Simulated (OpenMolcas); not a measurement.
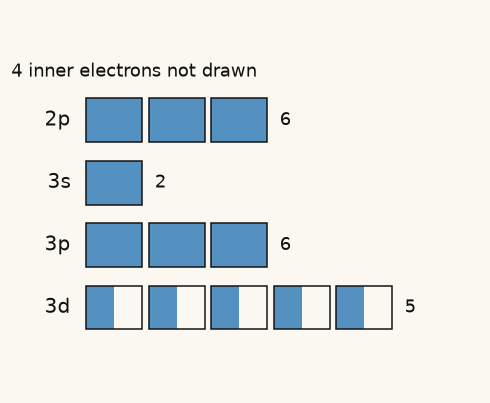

The outer shells of the leading configuration of the lowest level: a box for each of the 2l + 1 orbitals, shaded by the share of the shell that is filled, with the electron count at the right.

## Run report: Mn²⁺, multiconfigurational calculation (part 1 of 2)

Mn²⁺, among 6 point charges of −1.1 e at 2.07 Å, octahedron (Oh), whose field is part of the energies. Computed at this level: state-averaged CASSCF, active space 5 electrons in the shell 3d, basis ANO-RCC-VDZP, DKH2 scalar Hamiltonian, spin-orbit coupling by RASSI with atomic mean-field integrals (OpenMolcas).

**Input file**
```
&GATEWAY
Coord
1

Mn 0.0 0.0 0.0
Basis=ANO-RCC-VDZP
Group=XYZ
NoMove
AngMom=0.0 0.0 0.0
AMFI
XField
3 Angstrom 0
2.070000 0.000000 0.000000 -1.100000
0.000000 2.070000 0.000000 -1.100000
0.000000 0.000000 2.070000 -1.100000
&SEWARD
&RASSCF
FileOrb=start.orb
Symmetry=1
Spin=6
nActEl=5 0 0
Inactive=3 6
Ras2=5 0
CIRoot=1 1 1
SDav=1
CIMx=300
Iter=120 100
PrWF=0.3
OrbListing=Nothing
MaxOrb=0
>>> COPY $Project.JobIph JOB001
&RASSCF
FileOrb=start.orb
Symmetry=1
Spin=4
nActEl=5 0 0
Inactive=3 6
Ras2=5 0
CIRoot=24 24 1
SDav=24
CIMx=300
Iter=120 100
PrWF=0.3
OrbListing=Nothing
MaxOrb=0
>>> COPY $Project.JobIph JOB002
&RASSCF
FileOrb=start.orb
Symmetry=1
Spin=2
nActEl=5 0 0
Inactive=3 6
Ras2=5 0
CIRoot=75 75 1
SDav=75
CIMx=300
Iter=120 100
PrWF=0.3
OrbListing=Nothing
MaxOrb=0
>>> COPY $Project.JobIph JOB003
&RASSI
NrOfJobIphs=3 1 24 75
1
1 2 3 4 5 6 7 8 9 10 11 12 13 14 15 16 17 18 19 20 21 22 23 24
1 2 3 4 5 6 7 8 9 10 11 12 13 14 15 16 17 18 19 20 21 22 23 24 25 26 27
28 29 30 31 32 33 34 35 36 37 38 39 40 41 42 43 44 45 46 47 48 49 50 51
52 53 54 55 56 57 58 59 60 61 62 63 64 65 66 67 68 69 70 71 72 73 74 75
IphNames
JOB001
JOB002
JOB003
EJob
SpinOrbit
DIPRint=1.0
SOCoupling=1000.0
Subsets=2
Property=9
'ANGMOM' 1 'ANGMOM' 2 'ANGMOM' 3 'MLTPL  1' 1 'MLTPL  1' 2 'MLTPL  1' 3
'AMFI' 1 'AMFI' 2 'AMFI' 3
SOProperty=3
'ANGMOM' 1 'ANGMOM' 2 'ANGMOM' 3
```

The file start.orb holds starting orbitals from an earlier step. A driver script formed the levels outside the program, from RASSI's spin-orbit matrix and the active-space energies, averaged over the components of each term or state.

Run as:
```bash
OMP_NUM_THREADS=1 MOLCAS_MEM=1689 MOLCAS_PROJECT=a pymolcas a.inp > a.log  # once for each step of the input, in one work folder
```

**The program's output (extracts)**
```
--- SEWARD ---
Basis set label: MN.ANO-RCC...5S4P2D1F.

      Electronic valence basis set:
      ------------------
      Associated Effective Charge  25.000000 au
      Associated Actual Charge     25.000000 au
      Nuclear Model: Point charge

      Shell  nPrim  nBasis  Cartesian Spherical Contaminant
         s      21       5        X
         p      15       4        X
         d      10       2                 X
         f       6       1                 X
                  Relativistic Douglas-Kroll-Hess integrals:
                    - DKH order of Hamiltonian: 2
                    - DKH order of Properties : 0
                  Atomic mean-field integrals
--- RASSCF ---
Wave function specifications:
      -----------------------------

      Number of closed shell electrons          18
      Number of electrons in active shells       5
      Max number of holes in RAS1 space          0
      Max nr of electrons in RAS3 space          0
      Number of inactive orbitals                9
      Number of active orbitals                  5
      Number of secondary orbitals              20
      Spin quantum number                      2.5
      State symmetry                             1
Orbital specifications:
      -----------------------

      Symmetry species                           1   2
                                                ag  au
      Frozen orbitals                            0   0
      Inactive orbitals                          3   6
      Active orbitals                            5   0
      RAS1 orbitals                              0   0
      RAS2 orbitals                              5   0
      RAS3 orbitals                              0   0
      Secondary orbitals                         7  13
      Deleted orbitals                           0   0
      Number of basis functions                 15  19
      Number of CSFs                             1
      Number of root(s) required                 1
      Iter CI   SX   CI       RASSCF       Energy    max ROT     max BLB   max BLB  Level Ln srch  Step   QN
          iter iter root      energy       change     param      element    value   shift minimum  type update
 Nr of preliminary CI iterations:   1
      Total energies have been shifted. Add                -1000.00 au
        1   1    5    1  -159.95469826    0.00E+00  -7.27E-02    8  15 1  1.13E-01*  0.25   0.00    SX    NO
        2   1    5    1  -159.97244554   -1.77E-02* -2.70E-02    6  12 2  1.06E-01*  0.37   0.00    SX    NO
        3   1    5    1  -159.97690431   -4.46E-03*  1.55E-02    6  12 2 -4.08E-02*  0.31   0.00    SX    NO
        4   1    5    1  -159.97791689   -1.01E-03* -7.61E-03    6  12 2  2.47E-02*  0.34   0.00    SX    NO
        5   1    5    1  -159.97821349   -2.97E-04* -2.56E-03    6  12 2 -1.24E-02*  0.32   0.66    QN   YES
        6   1    4    1  -159.97832361   -1.10E-04* -1.48E-04    8  15 1  2.40E-04*  0.33   1.01    QN   YES
        7   1    3    1  -159.97832371   -1.06E-07* -6.97E-05    8  15 1  6.69E-05   0.33   1.47    LS   YES
        8   1    4    1  -159.97832372   -1.21E-08*  1.58E-05    6  12 2  3.57E-05   0.33   1.00    QN   YES
        9   1    3    1  -159.97832373   -1.82E-09  -2.02E-06    4  11 1 -2.80E-06   0.33   1.08    QN   YES
      Convergence after  9 iterations
       10   1    3    1  -159.97832373   -2.48E-11  -2.02E-06    4  10 2 -1.14E-06   0.33   1.08    QN   YES
      Natural orbitals and occupation numbers for root  1
      sym 1:   1.000000   1.000000   1.000000   1.000000   1.000000
::    RASSCF root number  1 Total energy:  -1159.97832373
--- RASSCF ---
Wave function specifications:
      -----------------------------

      Number of closed shell electrons          18
      Number of electrons in active shells       5
      Max number of holes in RAS1 space          0
      Max nr of electrons in RAS3 space          0
      Number of inactive orbitals                9
      Number of active orbitals                  5
      Number of secondary orbitals              20
      Spin quantum number                      1.5
      State symmetry                             1
Orbital specifications:
      -----------------------

      Symmetry species                           1   2
                                                ag  au
      Frozen orbitals                            0   0
      Inactive orbitals                          3   6
      Active orbitals                            5   0
      RAS1 orbitals                              0   0
      RAS2 orbitals                              5   0
      RAS3 orbitals                              0   0
      Secondary orbitals                         7  13
      Deleted orbitals                           0   0
      Number of basis functions                 15  19
      Number of CSFs                            24
      Number of root(s) required                24
      Iter CI   SX   CI       RASSCF       Energy    max ROT     max BLB   max BLB  Level Ln srch  Step   QN
          iter iter root      energy       change     param      element    value   shift minimum  type update
 Nr of preliminary CI iterations:   1
      Total energies have been shifted. Add                -1000.00 au
        1   1    3    0  -159.79335879    0.00E+00   1.55E-02    8  15 1 -2.37E-02*  0.33   0.00    SX    NO
        2   1    5    0  -159.79466926   -1.31E-03* -4.27E-03    6  10 2 -2.51E-02*  0.30   0.00    SX    NO
        3   1    5    0  -159.79487140   -2.02E-04* -3.47E-03    6  10 2  7.84E-03*  0.31   0.00    SX    NO
        4   1    5    0  -159.79492220   -5.08E-05*  1.63E-03    6  10 2 -5.82E-03*  0.31   0.00    SX    NO
        5   1    4    0  -159.79493673   -1.45E-05*  6.31E-04    6  10 2  2.86E-03*  0.31   0.64    QN   YES
        6   1    3    0  -159.79494315   -6.41E-06*  1.79E-05    6   7 2  4.51E-05   0.31   1.01    QN   YES
        7   1    3    0  -159.79494315   -5.08E-09   5.14E-06    6  10 2 -1.61E-05   0.31   1.32    QN   YES
      Convergence after  7 iterations
        8   1    3    0  -159.79494315   -3.53E-10   5.14E-06    8  15 1  3.03E-07   0.31   1.32    QN   YES
      Natural orbitals and occupation numbers for root  1
      sym 1:   1.014207   1.082914   0.366394   1.627561   0.908925
      Natural orbitals and occupation numbers for root  2
      sym 1:   1.015335   1.623188   0.369957   1.086182   0.905337
      Natural orbitals and occupation numbers for root  3
      sym 1:   1.674688   1.032754   0.956146   1.013751   0.322660
::    RASSCF root number  1 Total energy:  -1159.83895102
::    RASSCF root number  2 Total energy:  -1159.83895102
::    RASSCF root number  3 Total energy:  -1159.83895102
::    RASSCF root number  4 Total energy:  -1159.83482220
::    RASSCF root number  5 Total energy:  -1159.83482220
::    RASSCF root number  6 Total energy:  -1159.83482220
::    RASSCF root number  7 Total energy:  -1159.83358083
::    RASSCF root number  8 Total energy:  -1159.83358083
::    RASSCF root number  9 Total energy:  -1159.83309581
::    RASSCF root number 10 Total energy:  -1159.80599284
::    RASSCF root number 11 Total energy:  -1159.80599284
::    RASSCF root number 12 Total energy:  -1159.80599284
::    RASSCF root number 13 Total energy:  -1159.80035372
::    RASSCF root number 14 Total energy:  -1159.80035372
::    RASSCF root number 15 Total energy:  -1159.80035372
::    RASSCF root number 16 Total energy:  -1159.79759049
::    RASSCF root number 17 Total energy:  -1159.79759049
::    RASSCF root number 18 Total energy:  -1159.73747294
::    RASSCF root number 19 Total energy:  -1159.73747294
::    RASSCF root number 20 Total energy:  -1159.73747294
::    RASSCF root number 21 Total energy:  -1159.73274550
::    RASSCF root number 22 Total energy:  -1159.73274550
::    RASSCF root number 23 Total energy:  -1159.73274550
::    RASSCF root number 24 Total energy:  -1159.73218249
--- RASSCF ---
Wave function specifications:
      -----------------------------

      Number of closed shell electrons          18
      Number of electrons in active shells       5
      Max number of holes in RAS1 space          0
      Max nr of electrons in RAS3 space          0
      Number of inactive orbitals                9
      Number of active orbitals                  5
      Number of secondary orbitals              20
      Spin quantum number                      0.5
      State symmetry                             1
Orbital specifications:
      -----------------------

      Symmetry species                           1   2
                                                ag  au
      Frozen orbitals                            0   0
      Inactive orbitals                          3   6
      Active orbitals                            5   0
      RAS1 orbitals                              0   0
      RAS2 orbitals                              5   0
      RAS3 orbitals                              0   0
      Secondary orbitals                         7  13
      Deleted orbitals                           0   0
      Number of basis functions                 15  19
      Number of CSFs                            75
      Number of root(s) required                75
      Iter CI   SX   CI       RASSCF       Energy    max ROT     max BLB   max BLB  Level Ln srch  Step   QN
          iter iter root      energy       change     param      element    value   shift minimum  type update
 Nr of preliminary CI iterations:   1
      Total energies have been shifted. Add                -1000.00 au
        1   1    3    0  -159.68585715    0.00E+00   9.22E-03    8  15 1 -1.41E-02*  0.31   0.00    SX    NO
        2   1    5    0  -159.68631091   -4.54E-04*  2.80E-03    6  10 2 -1.52E-02*  0.29   0.00    SX    NO
        3   1    5    0  -159.68638497   -7.41E-05* -2.21E-03    6  10 2  5.13E-03*  0.30   0.00    SX    NO
        4   1    5    0  -159.68640501   -2.00E-05*  1.10E-03    6  10 2 -3.78E-03*  0.29   0.00    SX    NO
        5   1    4    0  -159.68641119   -6.18E-06*  4.27E-04    6  10 2  1.95E-03*  0.30   0.64    QN   YES
        6   1    3    0  -159.68641417   -2.98E-06* -8.66E-06    6  10 2 -2.58E-05   0.29   1.00    QN   YES
        7   1    3    0  -159.68641417   -1.45E-09  -2.42E-06    6  10 2 -8.50E-06   0.29   1.33    QN   YES
      Convergence after  7 iterations
        8   1    3    0  -159.68641417   -9.91E-11  -2.42E-06    6   7 2  8.52E-08   0.29   1.33    QN   YES
      Natural orbitals and occupation numbers for root  1
      sym 1:   1.521585   1.542693   0.471048   1.026254   0.438419
      Natural orbitals and occupation numbers for root  2
      sym 1:   0.466618   1.019181   1.529197   1.545744   0.439261
      Natural orbitals and occupation numbers for root  3
      sym 1:   0.417105   1.499602   1.068810   1.494750   0.519733
::    RASSCF root number  1 Total energy:  -1159.77906502
::    RASSCF root number  2 Total energy:  -1159.77906502
::    RASSCF root number  3 Total energy:  -1159.77906502
::    RASSCF root number  4 Total energy:  -1159.77684838
::    RASSCF root number  5 Total energy:  -1159.77546763
::    RASSCF root number  6 Total energy:  -1159.77546763
::    RASSCF root number  7 Total energy:  -1159.77546763
::    RASSCF root number  8 Total energy:  -1159.77497109
::    RASSCF root number  9 Total energy:  -1159.77497109
::    RASSCF root number 10 Total energy:  -1159.77497109
::    RASSCF root number 11 Total energy:  -1159.77391735
::    RASSCF root number 12 Total energy:  -1159.77391735
::    RASSCF root number 13 Total energy:  -1159.77201569
::    RASSCF root number 14 Total energy:  -1159.75413294
::    RASSCF root number 15 Total energy:  -1159.75413294
::    RASSCF root number 16 Total energy:  -1159.75413294
::    RASSCF root number 17 Total energy:  -1159.74845878
::    RASSCF root number 18 Total energy:  -1159.74845878
::    RASSCF root number 19 Total energy:  -1159.74158843
::    RASSCF root number 20 Total energy:  -1159.74158843
::    RASSCF root number 21 Total energy:  -1159.74158843
::    RASSCF root number 22 Total energy:  -1159.73790375
::    RASSCF root number 23 Total energy:  -1159.73590670
::    RASSCF root number 24 Total energy:  -1159.73590670
::    RASSCF root number 25 Total energy:  -1159.73590670
::    RASSCF root number 26 Total energy:  -1159.72760458
::    RASSCF root number 27 Total energy:  -1159.72760458
::    RASSCF root number 28 Total energy:  -1159.72760458
::    RASSCF root number 29 Total energy:  -1159.72535062
::    RASSCF root number 30 Total energy:  -1159.72535062
```

(Continued in part 2.) Outcome of the run: converged.

The OpenMolcas run behind this took 15 s of wall time on one thread of AMD EPYC 9R45 (Zen 5). The host was shared, so the time is rough.
